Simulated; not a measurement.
# Magnetic order in a calculation of NiAgO₂

NiAgO₂ in the hexagonal space group P6₃/mmc. Collinear spins, PBE+U. Red arrows stand for moments up, blue ones for moments down; the arrows' direction in space is only a way to draw them. Other atoms are drawn small. Thin lines mark a cell that repeats in the calculation.

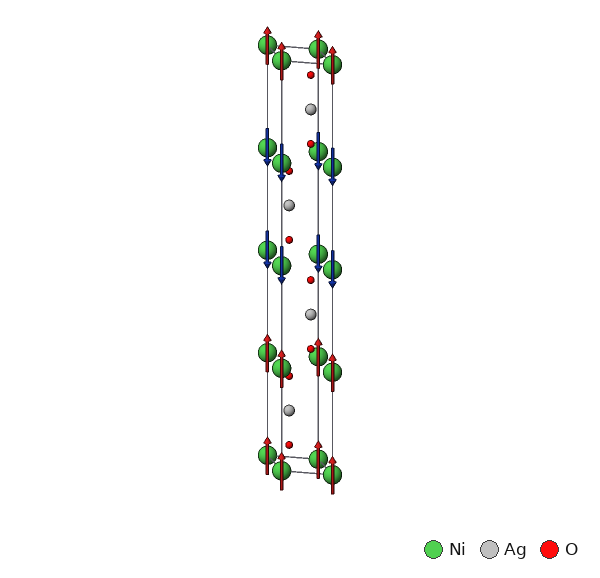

The Ni atoms carry 1.41 μB each, as the program attributes them to the atoms. Weaker moments, up to 0.17 μB on O and 0.11 μB on Ag, have no arrow. Counted once each, as many moments point up as down, so the order is antiferromagnetic; the picture shows some atoms more than once. Seen from any one Ni atom, all six Ni at 3.00 Å are parallel; all six Ni at 5.19 Å are parallel; all six Ni at 6.00 Å are parallel; of the 2 Ni at 6.16 Å, 1 is parallel and 1 antiparallel. Whether this order is the lowest in energy takes runs of other orders to tell.

The run (SCF, PBE+U, spin-polarised, NiAgO2, 16 atoms, k-mesh 10×10×1, cutoff 420 eV) took 17 s on 4 threads of Arm Neoverse V1, shared host.
